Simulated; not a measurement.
**SiHF2+ (triplet): the correlation ladder, def2-QZVPP**

Aim: climb from Hartree-Fock through coupled cluster for SiHF2+ (triplet) at one geometry and basis, and see what each rung misses.

Computed with an electronic-structure code, Gaussian basis. Level: def2-QZVPP, core rule «outside noble gas», up to 7 orbitals frozen.

The runs, in order: UHF; ROHF; CCSD(T) on UHF.

2 further runs of the same task are left out: 2 set aside as unsound or not needed. Runs told in other sessions of the task aren't counted.

**1. The geometry**

The geometry is a PBE0/def2-TZVP stationary point (not a proven minimum) of the parent state, kept for this charge and spin.

4 atoms, charge 1, spin multiplicity 3.

Atoms are counted from 1 here; the program's logs count them from 0.

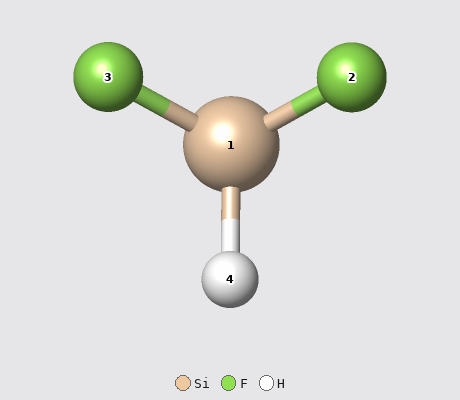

The geometry (silicon light orange, fluorine green, hydrogen white); atoms are numbered from 1 in the order of the file.

Geometry (Å):

| atom | x (Å) | y (Å) | z (Å) |
| --- | --- | --- | --- |
| Si1 | -0.13022 | -0.50704 | 0.00000 |
| F2 | 0.07074 | 0.41526 | -1.28172 |
| F3 | 0.07074 | 0.41526 | 1.28172 |
| H4 | 0.96174 | -1.52583 | 0.00000 |

In the tables R marks a restricted open-shell determinant and U an unrestricted one; energies count from the table's Hartree-Fock row.

**2. UHF**

File in.yaml:

```yaml
crystal:
  periodic: [false, false, false]
  atoms:
    - {symbol: Si, position_ang: [-0.130217, -0.507043, 0.000000]}
    - {symbol: F, position_ang: [0.070738, 0.415258, -1.281724]}
    - {symbol: F, position_ang: [0.070738, 0.415259, 1.281724]}
    - {symbol: H, position_ang: [0.961743, -1.525831, 0.000001]}
basis:
  gaussian: {orbitals: "def2-QZVPP.json"}
total_charge: 1
magnetization: {spin_polarized: true, initial_magnetization: 2}
hamiltonian: {xc: hf}
output: {orbitals: {seedname: orbitals}}
```

Started as:

```console
> dft run in.yaml --threads 1 --pin off --events-out ev --progress --plain --max-ram 2393MiB
```

The program printed:

```text
Functional definition: HF
  name "HF"
  cite "Fock, Z. Phys. 61, 126 (1930) doi:10.1007/BF01340294"
  parent pbe
  exchange = exact_x
  correlation = 0
987 factors; their error is unknown
mean field evaluation 1: about -13273.5428 eV, gradient 5.0e1 eV
mean field evaluation 2: about -13277.4027 eV, gradient 4.1e1 eV
mean field evaluation 4: about -13282.0471 eV, gradient 1.4e0 eV
mean field evaluation 8: about -13282.1117 eV, gradient 2.3e-1 eV
mean field evaluation 16: about -13279.3175 eV, gradient 1.4e1 eV
mean field evaluation 32: about -13279.0374 eV, gradient 3.9e0 eV
mean field -13282.16329863 eV, -488.1104982509 hartree, gradient 1.9e-5 eV, S^2 2.008304; 0 other end points of the search recorded, 0 dependent functions left out
reference -13282.16329863 eV, -488.1104982509 hartree; 17, 15 occupied and 197, 199 virtual orbitals, 987 factors
Total energy: -13282.16329863 eV, -488.1104982509 hartree
```

It took 10 s on 1 thread of Arm Neoverse V1, shared host; peak memory 0.43 GiB.

From the report: ⟨S²⟩ of the determinant 2.008 (pure triplet: 2.00).

**3. ROHF**

in.yaml: that of step 2 with these lines changed.

```diff
@@ -10,3 +10,3 @@
 total_charge: 1
-magnetization: {spin_polarized: true, initial_magnetization: 2}
+magnetization: {spin_polarized: false, initial_magnetization: 2}
 hamiltonian: {xc: hf}
```

Launched as before.

The program printed:

```text
Functional definition: HF
  name "HF"
  cite "Fock, Z. Phys. 61, 126 (1930) doi:10.1007/BF01340294"
  parent pbe
  exchange = exact_x
  correlation = 0
987 factors; their error is unknown
mean field evaluation 1: about -13273.3537 eV, gradient 6.9e1 eV
mean field evaluation 2: about -13267.0840 eV, gradient 8.3e1 eV
mean field evaluation 4: about -13281.8994 eV, gradient 6.2e0 eV
mean field evaluation 8: about -13282.0504 eV, gradient 3.0e-1 eV
mean field evaluation 16: about -13209.0656 eV, gradient 1.5e2 eV
mean field evaluation 32: about -13277.8695 eV, gradient 2.5e1 eV
mean field -13282.10113783 eV, -488.1082138839 hartree, gradient 1.4e-5 eV, S^2 2.000000; 0 other end points of the search recorded, 0 dependent functions left out
reference -13282.10113783 eV, -488.1082138839 hartree; 17, 15 occupied and 197, 199 virtual orbitals, 987 factors
Total energy: -13282.10113783 eV, -488.1082138839 hartree
```

It took 8 s on 1 thread of Arm Neoverse V1, shared host; peak memory 0.41 GiB.

**4. CCSD(T) on UHF**

in.yaml: that of step 3 with these lines changed.

```diff
@@ -10,4 +10,3 @@
 total_charge: 1
-magnetization: {spin_polarized: false, initial_magnetization: 2}
-hamiltonian: {xc: hf}
-output: {orbitals: {seedname: orbitals}}
+magnetization: {spin_polarized: true, initial_magnetization: 2}
+correlation: {method: ccsd_t, electrons: outside_noble_gas}
```

Started as:

```console
> dft run in.yaml --threads 4 --pin off --events-out ev --progress --plain --max-ram 9574MiB
```

The program printed, shortened:

```text
Functional definition: HF
  name "HF"
  cite "Fock, Z. Phys. 61, 126 (1930) doi:10.1007/BF01340294"
  parent pbe
[...]
1306 factors; integrals over basis functions are off by at most 8.9e-4 eV
[...]
mean field -13282.16354882 eV, -488.1105074453 hartree, gradient 1.3e-6 eV, S^2 2.008304; 6 other end points of the search recorded, 0 dependent functions left out
determinant -13282.16354882 eV, -488.1105074453 hartree, with singles and doubles -13299.34165250 eV, -488.7417911119 hartree
determinant -13280.42067926 eV, -488.0464581705 hartree, with singles and doubles -13297.81881353 eV, -488.6858278117 hartree
determinant -13279.93310147 eV, -488.0285400171 hartree, with singles and doubles -13297.54573201 eV, -488.6757922512 hartree
determinant -13278.91536631 eV, -487.9911389398 hartree, with singles and doubles -13296.79303493 eV, -488.6481311437 hartree
7 core orbitals not correlated: weight in the atoms' cores, before any rotation towards them, 1.000 or more for the frozen orbitals, at most 0.000 for the correlated occupied ones
reference -13282.16354882 eV, -488.1105074453 hartree; 10, 8 occupied and 197, 199 virtual orbitals, 1306 factors
second order -17.15519491 eV of doubles, -0.00000000 eV of singles
cycle   1  -17.06368375 eV  change    -2.6e0 eV  update   2.8e-2
[...]
cycle  12  -17.14371059 eV  change    1.0e-5 eV  update   1.3e-5
perturbative correction -0.64644542 eV, -0.0237564309 hartree
Total energy: -13299.95370482 eV, -488.7642836199 hartree
```

Run time: 93 s. Hardware: 4 threads of Arm Neoverse V1, shared host; peak memory 4.8 GiB.

From the report: ⟨S²⟩ of the determinant 2.008 (pure triplet: 2.00); correlation -17.7902 eV; T1 0.030; largest double amplitude 0.03.

**5. All levels against the top one**

No level here is safe as a reference; UCCSD(T) serves as a yardstick only. Rows without a time are mean-field rows or come out of runs for another level: lower rungs of the coupled-cluster runs, or the Hartree-Fock search.

| method | energy from the lowest ROHF (kcal/mol) | from UCCSD(T) (kcal/mol) | time |
| --- | --- | --- | --- |
| ROHF | 0.00 | +411.69 |  |
| UHF | -1.44 | +410.25 |  |
| UMP2 | -397.05 | +14.64 |  |
| UCCSD | -396.78 | +14.91 |  |
| UCCSD(T) | -411.69 | 0 | 93 s |

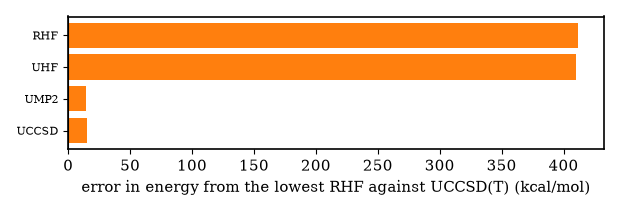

How far each level lands from UCCSD(T).

**6. What came out**

| quantity | value |
| --- | --- |
| UCCSD(T) from the ROHF energy | -17.8526 eV |
| UMP2 from UCCSD(T) | +14.64 kcal/mol |
